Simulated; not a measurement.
**EuNbO3: unfolded bands**

Aim: the bands of EuNbO3 unfolded onto the small cell's zone, to see what the superstructure does to them. Spin–orbit coupling is left out of the bands unless a step names it.

Main program and level: unnamed code; DFT, LDA+U, plane-wave PAW, default files, scalar-relativistic.

## 1. The starting structure

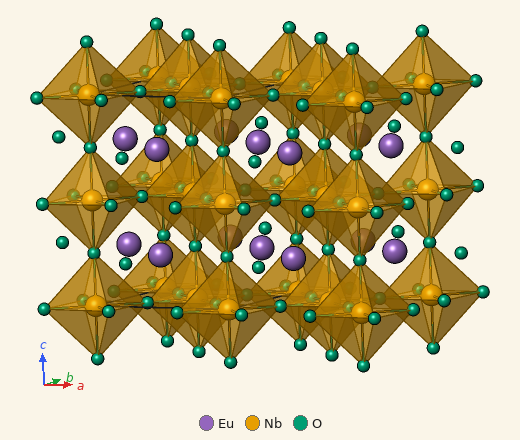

The cell as given, slightly off an axis (europium purple, niobium orange, oxygen teal). 2×1×1 cells are drawn. This picture shows the conventional cell, with its axes. Some periodic images of atoms are drawn too.

## 2. Unfolding onto the small cell

The supercell folds the bands of 2 small cells together. Projecting each state on the small cell's wave vectors undoes that and gives the initial-state part of what angle-resolved photoemission maps, without matrix elements.

File input.yaml:

```yaml
crystal:
  lattice:
    - [-2.84345, 2.84345, 4.0257]
    - [2.84345, -2.84345, 4.0257]
    - [2.84345, 2.84345, -4.0257]
  atoms:
    - { symbol: Eu, position: [0.25, 0.75, 0.5], spin: 7.0 }
    - { symbol: Eu, position: [0.75, 0.25, 0.5], spin: 7.0 }
    - { symbol: Nb, position: [0.5, 0.5, 0.0] }
    - { symbol: Nb, position: [0.0, 0.0, 0.0] }
    - { symbol: O, position: [0.75, 0.75, 0.0] }
    - { symbol: O, position: [0.25, 0.25, 0.0] }
    - { symbol: O, position: [0.765, 0.735, 0.5] }
    - { symbol: O, position: [0.265, 0.765, 0.03] }
    - { symbol: O, position: [0.235, 0.265, 0.5] }
    - { symbol: O, position: [0.735, 0.235, 0.97] }
magnetization:
  spin_polarized: true
kpoints:
  mp_grid: { grid: [6, 6, 6] }
  band_path:
    path:
      - [[0.0, 0.0, 0.0], [0.0, 0.0, 0.5], [0.25, 0.25, 0.25], [0.0, 0.5, 0.0], [0.0, 0.0, 0.0], [0.5, 0.5, -0.5], [0.374724, 0.625276, -0.374724]]
      - [[-0.374724, 0.374724, 0.374724], [0.0, 0.0, 0.0]]
      - [[0.0, 0.0, 0.5], [-0.249447, 0.249447, 0.5]]
      - [[0.5, 0.5, -0.249447], [0.5, 0.5, -0.5]]
    npoints: 5
scf:
  occupations: { method: fermi_dirac, width: 0.02 }
  n_extra_bands: 10
hamiltonian:
  xc: lda
  pseudopotentials: { kind: paw }
  hubbard: [{ species: Eu, l: f, u_eff: 6 }]
output:
  forces: true
  stress: true
  dos:
    projected: true
    de: 0.05
    e_range: [-30, 12]
    nscf_kmesh: { grid: [10, 10, 10] }
  fatbands: true
  eigenstates:
    kpoints:
      - [0.0, 0.0, 0.0]
      - [0.0, 0.0, 0.06247688]
      - [0.0, 0.0, 0.12495375]
      - [0.0, 0.0, 0.18743062]
      - [0.0, 0.0, 0.2499075]
      - [0.0, 0.0, 0.31238438]
      # [... 46 more points ...]
      - [-0.37472275, -0.37509275, 0.37472275]
      - [-0.43726888, -0.43763888, 0.43726888]
    e_range: [-9.0, 7.0]
    unfold: { supercell_matrix: [[-1, 0, 1], [1, 0, 1], [0, 1, -1]] }
```

Started as:

```bash
$ dft run input.yaml --threads 4 --pin off --max-ram 10240MiB --backend cpu --events-out ev --progress --plain --runs-dir out
```

Numbers of over 12 decimals in the logs are rounded to 6 here.

What it wrote:

```text
Warning: the band count 58 (scf.n_extra_bands) hosts the net moment |M| = 14.0000 μB (N_el = 96) but caps the reachable moment at 2·n_bands − N_el = 20.0000 μB, below the 66 bands that the automatic rule leaves for it — a moment growing past the seed, or the majority channel's smearing tail, pins there with fewer empty majority states than that count leaves; raise or omit scf.n_extra_bands unless the cap is intended
Eu: projections on atomic orbitals take those of the free atom [Kr 4d10] 4f7 5s2 5p6 5d0 6s2, of charge +0.00 (hamiltonian.pseudopotentials.projection_atoms); the dataset's partial waves leave at most 1.0e-3 of an orbital's norm unspanned inside its sphere
Nb: projections on atomic orbitals take those of the free atom [Ar 3d10] 4s2 4p6 4d4 5s1, of charge +0.00 (hamiltonian.pseudopotentials.projection_atoms); the dataset's partial waves leave at most 4.9e-6 of an orbital's norm unspanned inside its sphere
O: projections on atomic orbitals take those of the free atom [He] 2s2 2p4, of charge +0.00 (hamiltonian.pseudopotentials.projection_atoms); the dataset's partial waves leave at most 1.9e-8 of an orbital's norm unspanned inside its sphere
scf.n_extra_bands = 10 over 48 filled bands (N_el = 96.0): the run solves 58 bands
Engine: dft, x86_64-unknown-linux-gnu
Pseudopotentials: kind: paw
Pseudopotential: Eu, paw, valence charge 17, recommended cutoff 420 eV (normal), Eu.paw
Pseudopotential: Nb, paw, valence charge 13, recommended cutoff 420 eV (normal), Nb.paw
Pseudopotential: O, paw, valence charge 6, recommended cutoff 420 eV (normal), O.paw
Functional definition: SPW92
  exchange = slater_x
  correlation = pw_c
Crystal: 10 atoms, lattice volume = 130.194 Å³
Basis set: ecut = 420 eV, 2637 PW (Γ)
Bands: 70, of which v1, the nominal top of the filled ones, is band 48 counted from 1 (47 counted from 0)
Symmetry: 16 space group operations
Space group: I4/mcm (ITA 140), of the structure as read, at distance tolerance 5.1e-5 Å
Magnetic group: BNS 140.541 (UNI 1201), of the structure as read, at distance tolerance 5.1e-5 Å
k-points: 30 of 216
Non-local potential: Eu, projectors of the file, l = 0: 3, l = 1: 2, l = 2: 2, l = 3: 3
Non-local potential: Nb, projectors of the file, l = 0: 3, l = 1: 2, l = 2: 2, l = 3: 1
Non-local potential: O, projectors of the file, l = 0: 2, l = 1: 2, l = 2: 1
PAW form: soft (Blöchl's): semilocal exchange-correlation on the pseudo side does not see the compensation charge
PAW frozen core: Eu, regenerated for the run's functional, and the local potential with it (the file was generated under x = pbe(κ = 0.804, μ = 0.219515), c = pbe(β = 0.066725))
PAW frozen core: Nb, regenerated for the run's functional, and the local potential with it (the file was generated under x = pbe(κ = 0.804, μ = 0.219515), c = pbe(β = 0.066725))
PAW frozen core: O, regenerated for the run's functional, and the local potential with it (the file was generated under x = pbe(κ = 0.804, μ = 0.219515), c = pbe(β = 0.066725))
PAW one-centre angular grid: Eu, 590 points (default); XC on 64 Gauss nodes
PAW one-centre angular grid: Nb, 590 points (default); XC on 64 Gauss nodes
PAW one-centre angular grid: O, 110 points (default); XC on 64 Gauss nodes
Initial density: superposition of atomic densities (chi_scale 0.1, normalization cell, long waves kept (reshape's long-wave potential 0.01 eV rms))
Initial wavefunctions: pseudopotential atomic-orbital guess
Functional: x = slater, c = lda
SCF iter   1: F=—  HF=-29359.934241 eV  |F-HF|=—  |Δ(HF+E_count)|=         —  Δρ=4.83e-2 (↑4.83e-2 ↓4.20e-2)  dr2=8.04e0  dr2_m=7.76e-1  M=13.350 μB ∫|m|=13.731 μB  β_m=0.30  ethr=3.10e-3  ⟨swp⟩=6.0  Hψ=15085  notcnv=0  defer=156
preconditioner: auto → Kerker (q_TF=auto, 2.593 Å⁻¹)  [metal: Δε(μ)=0.018 eV  Ē_g=14.131 eV  σ=0.020 eV  W_gap=0.22  n_scr=50 (ndim 8)  ℏωp=28.4 eV  f_vac=0.000  D(μ)=4.74/eV (n_scr^D=26)]
spin=Collinear: Kerker preconditioning applied to the charge; magnetization (m = ρ↑ − ρ↓) channel mixes plain (no charge-response kernel on spin).
SCF iter   2: F=—  HF=-29359.593981 eV  |F-HF|=—  |Δ(HF+E_count)|=   3.40e-1  Δρ=3.42e-2 (↑3.42e-2 ↓2.70e-2)  dr2=3.28e0  dr2_m=4.05e-1  M=13.589 μB ∫|m|=13.856 μB  β_m=0.52  ethr=3.10e-3  ⟨swp⟩=3.2  Hψ=7476  notcnv=0
SCF iter   3: F=—  HF=-29361.096631 eV  |F-HF|=—  |Δ(HF+E_count)|=    1.50e0  Δρ=1.68e-2 (↑1.68e-2 ↓8.63e-3)  dr2=4.98e-1  dr2_m=6.55e-2  M=13.903 μB ∫|m|=14.172 μB  β_m=0.74  ethr=3.10e-3  ⟨swp⟩=3.3  Hψ=9593  notcnv=0
SCF iter   4: F=—  HF=-29361.594770 eV  |F-HF|=—  |Δ(HF+E_count)|=   4.98e-1  Δρ=5.02e-3 (↑5.02e-3 ↓3.31e-3)  dr2=4.31e-2  dr2_m=8.51e-3  M=13.938 μB ∫|m|=14.221 μB  β_m=0.72  ethr=5.19e-4  ⟨swp⟩=4.9  Hψ=10869  notcnv=0  defer=9
SCF iter   5: F=—  HF=-29361.599610 eV  |F-HF|=—  |Δ(HF+E_count)|=   4.84e-3  Δρ=1.26e-3 (↑1.21e-3 ↓1.26e-3)  dr2=9.45e-3  dr2_m=2.70e-4  M=13.928 μB ∫|m|=14.221 μB  β_m=0.68  ethr=4.49e-5  ⟨swp⟩=5.2  Hψ=8974  notcnv=0  defer=11
SCF iter   6: F=—  HF=-29361.604690 eV  |F-HF|=—  |Δ(HF+E_count)|=   5.08e-3  Δρ=1.88e-3 (↑1.88e-3 ↓8.20e-4)  dr2=6.43e-3  dr2_m=1.07e-3  M=13.923 μB ∫|m|=14.217 μB  β_m=0.84  ethr=9.84e-6  ⟨swp⟩=3.7  Hψ=9066  notcnv=0  defer=6
SCF iter   7: F=—  HF=-29361.609520 eV  |F-HF|=—  |Δ(HF+E_count)|=   4.83e-3  Δρ=2.61e-4 (↑2.61e-4 ↓2.56e-4)  dr2=7.81e-4  dr2_m=1.99e-6  M=13.920 μB ∫|m|=14.216 μB  β_m=0.92  ethr=6.70e-6  ⟨swp⟩=3.2  Hψ=8829  notcnv=0  defer=3
SCF iter   8: F=—  HF=-29361.609317 eV  |F-HF|=—  |Δ(HF+E_count)|=   2.03e-4  Δρ=9.16e-5 (↑9.16e-5 ↓7.63e-5)  dr2=7.10e-5  dr2_m=4.16e-7  M=13.920 μB ∫|m|=14.218 μB  β_m=0.96  ethr=8.13e-7  ⟨swp⟩=2.9  Hψ=6446  notcnv=0  defer=1
Bands: 58, of which v1, the nominal top of the filled ones, is band 48 counted from 1 (47 counted from 0)
Initial density: handed on by an earlier stage of this run
iter 1 solved again at ethr=7.51e-8 eV; its pass at ethr=1.04e-6 eV (dr2=7.21e-5 eV) is discarded
SCF iter   1: F=—  HF=-29361.609323 eV  |F-HF|=—  |Δ(HF+E_count)|=         —  Δρ=1.03e-4 (↑1.03e-4 ↓7.76e-5)  dr2=8.29e-5  dr2_m=1.02e-6  M=13.920 μB ∫|m|=14.218 μB  ethr=7.51e-8  ⟨swp⟩=2.6  Hψ=27279  notcnv=0
iteration 1: the SCF starts in the orbital order of the open f shells that the search before it chose, by its bands or by converging an SCF in each of two, with that order's moments; no other order was found more than 0.2 meV higher (one found slightly lower counts as degenerate)
preconditioner: auto → Resta (q_TF=auto, 2.593 Å⁻¹)  ε∞=6.2  [insulator: Δε(μ)=0.052 eV  Ē_g=12.485 eV  σ=0.020 eV  W_gap=0.57  n_scr=50 (ndim 8)  ℏωp=28.4 eV  f_vac=0.001  D(μ)=3.76/eV (n_scr^D=26)  ε∞_Penn≈6.2]
spin=Collinear: Resta preconditioning applied to the charge; magnetization (m = ρ↑ − ρ↓) channel mixes plain (no charge-response kernel on spin).
SCF iter   2: F=—  HF=-29361.609350 eV  |F-HF|=—  |Δ(HF+E_count)|=         —  Δρ=1.81e-4 (↑1.81e-4 ↓1.01e-4)  dr2=1.54e-4  dr2_m=5.66e-6  M=13.922 μB ∫|m|=14.218 μB  β_m=0.30  ethr=7.51e-8  ⟨swp⟩=3.2  Hψ=7329  notcnv=0
Mixer restart at iter 2: flushing history
SCF iter   3: F=—  HF=-29361.609322 eV  |F-HF|=—  |Δ(HF+E_count)|=   2.79e-5  Δρ=7.20e-5 (↑7.20e-5 ↓6.20e-5)  dr2=5.39e-5  dr2_m=4.59e-7  M=13.921 μB ∫|m|=14.218 μB  β_m=0.40  ethr=7.51e-8  ⟨swp⟩=2.0  Hψ=5379  notcnv=0
SCF iter   4: F=—  HF=-29361.609308 eV  |F-HF|=—  |Δ(HF+E_count)|=   1.40e-5  Δρ=2.63e-5 (↑2.06e-5 ↓2.63e-5)  dr2=9.36e-6  dr2_m=3.70e-8  M=13.921 μB ∫|m|=14.217 μB  β_m=0.56  ethr=5.62e-8  ⟨swp⟩=2.3  Hψ=5141  notcnv=0
SCF iter   5: F=—  HF=-29361.609304 eV  |F-HF|=—  |Δ(HF+E_count)|=   4.02e-6  Δρ=1.08e-5 (↑1.08e-5 ↓9.18e-6)  dr2=4.58e-7  dr2_m=1.78e-8  M=13.921 μB ∫|m|=14.217 μB  β_m=0.78  ethr=9.75e-9  ⟨swp⟩=2.2  Hψ=5402  notcnv=0
SCF iter   6: F=-29361.609304 eV  HF=-29361.609304 eV  |F-HF|=5.60e-8  |Δ(HF+E_count)|=   5.34e-8  Δρ=3.92e-6 (↑3.92e-6 ↓3.86e-6)  dr2=6.59e-8  dr2_m=2.78e-10  M=13.921 μB ∫|m|=14.217 μB  ethr=1.04e-10  ⟨swp⟩=5.4  Hψ=17454  notcnv=0
SCF 1 converged in 6 iterations: F = -29361.609304 eV  dr2 = 6.59e-8
  greatest PAW one-centre occupation: 1.000 electrons in one spin orbital (limit 2), on the Eu atom at site 1 (counted from 0), in its partial waves of l = 0
NSCF: frozen V_eff on 49 k-points
NSCF: frozen V_eff on 102 k-points
[...]
SCF converged after 14 iterations (8 of them in the search for the orbital order of the open f shells)
Magnetization: 13.9212 μB (54.9606 up, 41.0394 down)
Absolute magnetization: 14.2172 μB (∫|ρ↑−ρ↓|, with the PAW one-centre terms)
Spin contamination: 0.1167 ħ² per cell (⟨S²⟩ above its minimum at these occupations)
Per-site moments (μB) at R_I (Å): [(6.835132, 1.138949), (6.835132, 1.138949), (-0.017159, 0.830301), (-0.017159, 0.830301), (-0.015173, 0.830301), (-0.015173, 0.830301), (-0.015181, 0.830873), (-0.015181, 0.830873), (-0.015181, 0.830873), (-0.015181, 0.830873)]
Free energy (F): -29361.609304 eV
Harris-Foulkes:  -29361.609304 eV  (|F-HF|=5.60e-8)
Internal energy: -29361.604045 eV  (E = F + TS)
E sigma→0 (E₀):  -29361.606675 eV
Entropy (-TS):   -0.005260 eV (-0.526 meV/atom)
Fermi energy:    14.801143 eV
--- Per-component energies (eV) ---
  E_band       = -81.320504
  E_kinetic    = 2537.151836
  E_local      = -6568.352028  (includes V_loc(G=0)·N_el)
  E_nonlocal   = 1522.162601
  E_hartree    = 2384.324524
  E_xc         = -1135.258749
  E_vxc        = -1389.781293  (∫ρ·V_xc dr)
  E_hubbard    = 0.227478  (on-site DFT+U / exact-exchange correction)
  E_vhub       = -41.547584  (the Hubbard potential's part of the band-sum identity)
  E_paw        = -19199.792568  (= ΣΔE_a)
  E_vpaw       = -909.625460  (= ΣTr[D̂ρ^β])
  E_aug_tail   = 0.015011  (compensation charges beyond the density's cutoff)
  E_ewald      = -8905.784844
  E_core_change = 3.702694  (= ΣΔE_core)
  E_smearing   = -0.005260  (= −TS)
  E_closure    = -0.000000  (closes the sum)
  Σ components = -29361.609304   (vs F -29361.609304, Δ=0.00e0)
--- Forces (eV/Å), atoms counted from 1 ---
  atom   1  Eu     0.00000000    -0.00000000     0.00000000
  atom   2  Eu     0.00000000    -0.00000000     0.00000000
  atom   3  Nb     0.00000000    -0.00000000    -0.00000000
  atom   4  Nb     0.00000000     0.00000000    -0.00000000
  atom   5  O     -0.00000000     0.00000000     0.00000000
  atom   6  O     -0.00000000    -0.00000000     0.00000000
  atom   7  O     -0.04001572     0.04001572     0.00000000
  atom   8  O      0.04001572     0.04001572     0.00000000
  atom   9  O      0.04001572    -0.04001572     0.00000000
  atom  10  O     -0.04001572    -0.04001572     0.00000000
  max |Σ_I F_I| component: 6.31e-30 eV/Å
--- Stress (GPa, compression-positive) ---
       -6.207979       0.000000       0.000000
        0.000000      -6.207979       0.000000
       -0.000000      -0.000000      -6.014006
  P = ⅓ Tr σ = -6.1433 GPa (-61.433 kbar)
--- Band table (eV; the first three rows and the last of 60) ---
  k-point 0 ↑: bands = [... 44 lower, 12.1746, 12.2068, 12.2087, 12.2087, 12.3394, 12.3738, 12.3738, 12.3939, ... 6 higher]
  k-point 1 ↑: bands = [... 44 lower, 12.1350, 12.1538, 12.1820, 12.1827, 12.2464, 12.2762, 12.2893, 12.2907, ... 6 higher]
  k-point 2 ↑: bands = [... 44 lower, 12.0700, 12.1066, 12.1091, 12.1128, 12.1220, 12.1543, 12.1712, 12.1762, ... 6 higher]
  k-point 29 ↓: bands = [... 44 lower, 16.2414, 16.8882, 17.8394, 18.0464, 18.0860, 18.1865, 18.9651, 19.3736, ... 6 higher]
Occupation matrices written to <dir>
```

It took 19 s on 4 threads of AMD EPYC 9R45 (Zen 5), shared host; peak memory 1.5 GiB; 70 s of CPU time.

In the SCF lines HF is the Harris–Foulkes energy and dr2 the Hartree energy of the density residual, in eV; the loop may stop once dr2 is under the threshold and the program's other checks hold. Hψ counts applications of the Hamiltonian.

This step gave:

| Item | Value |
| --- | --- |
| free energy | -29361.6093 eV |
| energy at zero smearing | -29361.6067 eV |
| smearing term TS | 0.005260 eV |
| Fermi energy | 14.80 eV |
| magnetization | 13.92 μB |
| absolute magnetization | 14.22 μB |
| symmetry operations | 16 |
| pressure | -6.143 GPa |
| zero of energy | Fermi level |
| share of occupied states in no projected shell | 0.0032 of the occupied states in the window |
| DOS at the Fermi level | 2.545 states/eV/cell |

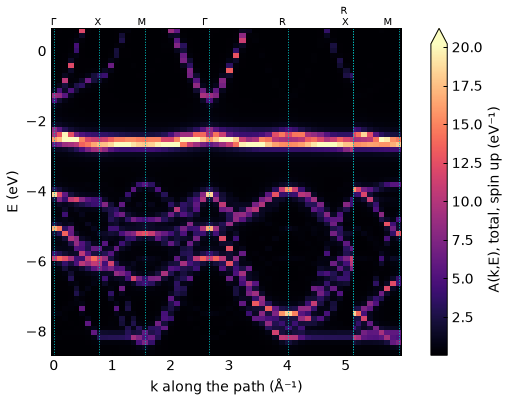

A(k,E), total, spin up over k along the path and E. Zero: Fermi level.

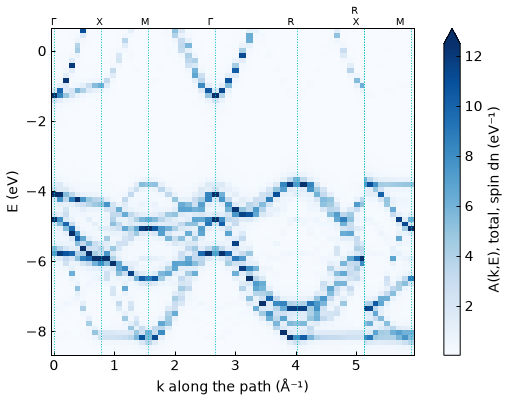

A(k,E), total, spin dn over k along the path and E. Zero: Fermi level.

The electronic bands at the labelled points (eV, zero at the Fermi level; # counts the bands kept):

```
     point  up #33  up #34  up #35  up #36  down #19  down #20  down #21  down #22
         Γ   -1.32   -1.32   -1.32    0.91     -1.27     -1.27     -1.26      1.57
         X   -0.75    1.38    1.39    1.42     -0.99      1.35      1.35      1.39
         P    0.36    0.36    1.41    1.41      0.26      0.26      1.37      1.37
         N    0.74    0.74    0.75    0.75      0.79      0.79      0.80      0.80
         Γ   -1.32   -1.32   -1.32    0.91     -1.27     -1.27     -1.26      1.57
         M   -0.74    1.33    1.33    1.56     -0.97      1.28      1.28      1.53
         S   -0.12    1.06    1.08    1.46     -0.27      1.00      1.06      1.48
jump to S0   -0.12    1.06    1.08    1.46     -0.27      1.00      1.06      1.48
         Γ   -1.32   -1.32   -1.32    0.91     -1.27     -1.27     -1.26      1.57
 jump to X   -0.75    1.38    1.39    1.42     -0.99      1.35      1.35      1.39
         R    0.35    0.37    1.34    1.46      0.24      0.27      1.34      1.42
 jump to G    0.35    0.37    1.34    1.46      0.24      0.27      1.34      1.42
         M   -0.74    1.33    1.33    1.56     -0.97      1.28      1.28      1.53
```

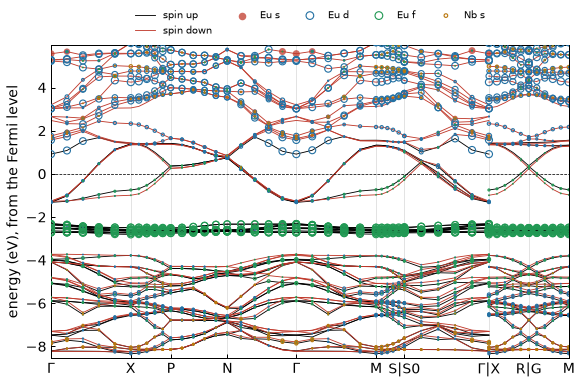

Electronic bands along the path; the two colours are the two spins; dots are coloured as in the legend, and their area grows with the weight.

Peaks of A(k,E) at the labelled points: for each region the eleven nearest the zero at most, each over 6 % of that point's highest, and the highest may be left out; weight and spread sum the levels within three half widths or 0.3 eV, so near peaks share levels. Peaks of the spectral function:

```
point  weight on  E (eV)  A (1/eV)  weight near the peak  rms spread of levels (eV)
    Γ      total   -3.79     2.409                 6.136                      0.063
    Γ      total   -2.63     9.392                 4.062                      0.062
    Γ      total   -2.51     20.89                 7.035                      0.118
    Γ      total   -2.31     20.41                 6.034                      0.093
    Γ      total   -1.29     30.06                 5.889                      0.025
    X      total   -4.31     24.53                  3.89                      0.005
    X      total   -2.65     21.22                 6.998                      0.109
    X      total   -2.49     15.01                 5.998                      0.091
    X      total   -0.99     6.692                     2                      0.122
    X      total   -0.75     6.636                     2                      0.122
    M      total   -5.07     14.31                  5.93                      0.172
    M      total   -4.81     11.04                 3.971                      0.135
    M      total   -4.31     2.324                 0.315                      0.002
    M      total   -3.79     10.62                 1.706                      0.008
    M      total   -2.71     18.25                 7.009                      0.059
    M      total   -2.59     27.76                 7.009                      0.059
    R      total   -7.47     20.23                 5.807                      0.087
    R      total   -7.31     19.55                 5.807                      0.087
    R      total   -3.97     17.64                 5.864                      0.122
    R      total   -3.73     15.97                 5.579                      0.114
    R      total   -2.71     19.87                 4.006                      0.074
    R      total   -2.53     9.137                 6.965                      0.166
    R      total   -2.35     17.91                 3.966                      0.083
```

The DOS has structure finer than the step of the table below, so its rows give means over 2 eV, whole bins alone (the curve runs from -22.7 to 0.375 eV). Peaks (eV: height): total -20.1: 12.6, -17.8: 16.1, -4.7: 14.7, -2.6: 65.9; O 2p -6.9: 6.90, -6.4: 8.46, -5.3: 7.28, -4.7: 13.1; Eu 4f -2.6: 64.5; Nb 4d -19.6: 1.56, -8.1: 3.25, -6.9: 1.93, 0.2: 2.28; Eu 5d -19.2: 0.430, -6.4: 0.733, -6.1: 0.700, -4.7: 0.468.

* holds the states left over by the projection beside any projected weight of its own, shared among the starred shells. The DOS by E, zero at the Fermi level; means over each step; 7 of 12 lines; values in states/eV/cell:

```
E (eV)  total    O 2p    Eu 4f   Nb 4d   Eu 5d    Nb 5s   Eu 6p*
   -20   7.43  0.0370  0.00697   0.434   0.220    0.222        0
   -18   4.40  0.0355  0.00267  0.0527  0.0555   0.0198        0
   -16      0       0        0       0       0        0        0
   -14      0       0        0       0       0        0        0
   -12      0       0        0       0       0        0        0
   -10      0       0        0       0       0        0        0
    -8   4.55    3.00   0.0144    1.10   0.147    0.117   0.0403
    -6   8.04    6.19   0.0941   0.932   0.436   0.0603   0.0868
    -4   5.41    4.87    0.143   0.104   0.150  0.00539   0.0370
    -2   7.07   0.205     6.73  0.0930  0.0223  0.00121  0.00285
```

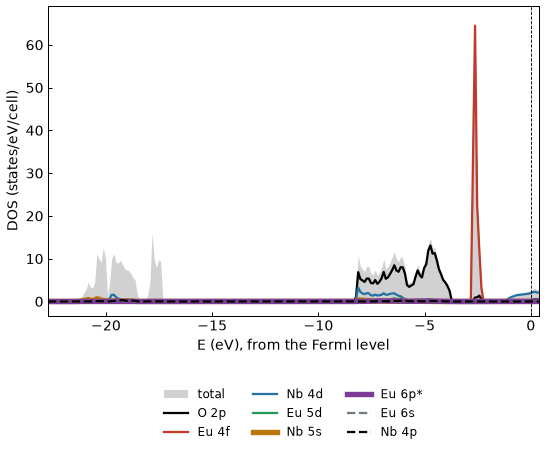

DOS against E.

Simulated valence spectra by photon energy, shown to 13 eV, since a deeper line would dwarf them at some energies; the 100 % can be that line's tail at the edge; this run's widths, added to any smearing of the DOS itself: Gaussian 0.45 eV, Lorentzian 0.05 eV plus 0.03 an eV of depth. The intensity by binding energy, zero at the Fermi level; values in % of the maximum within 13 eV:

```
binding energy (eV)  21.2 eV  100 eV  1486.7 eV  5950 eV  8047.8 eV
                 -1    0.473   0.157      0.149    0.355      0.517
                  0     18.2   0.720       1.67     3.56       4.37
                  1     15.0   0.909       1.81     3.45       4.16
                  2     3.56    8.51       8.36     8.66       8.90
                  3     8.31    29.1       28.9     29.2       29.5
                  4     43.1    9.00       2.51     4.43       5.69
                  5     85.0    15.5       3.75     9.98       14.1
                  6     78.6    11.6       4.04     13.9       20.0
                  7     80.4    9.84       4.11     12.6       17.7
                  8     63.7    6.97       3.27     9.51       13.5
                  9     4.37   0.555      0.317     1.39       2.21
                 10     1.42   0.223      0.179     1.16       1.96
                 11    0.758   0.145      0.164     1.32       2.29
                 12        -   0.116      0.181     1.67       2.93
```

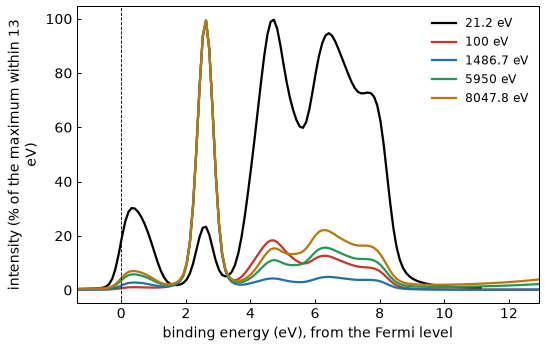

Intensity, plotted against binding energy.

(Continued in part 2 of 2.)

[Logs are printed without paths, hosts, clocks, repeated set-up lines and the standing remarks that a program may print on its own settings, such as how far it seeks lower states.]

[Hosts, paths, dates, database ids (printed as entryN), source tags and the programs' standing remarks are cut or masked in the printed files.]

[Maps of the electrostatic potential energy from the program leave out the sawtooth potential of an applied field or a dipole correction, so their vacuum need not be flat; work functions include it.]
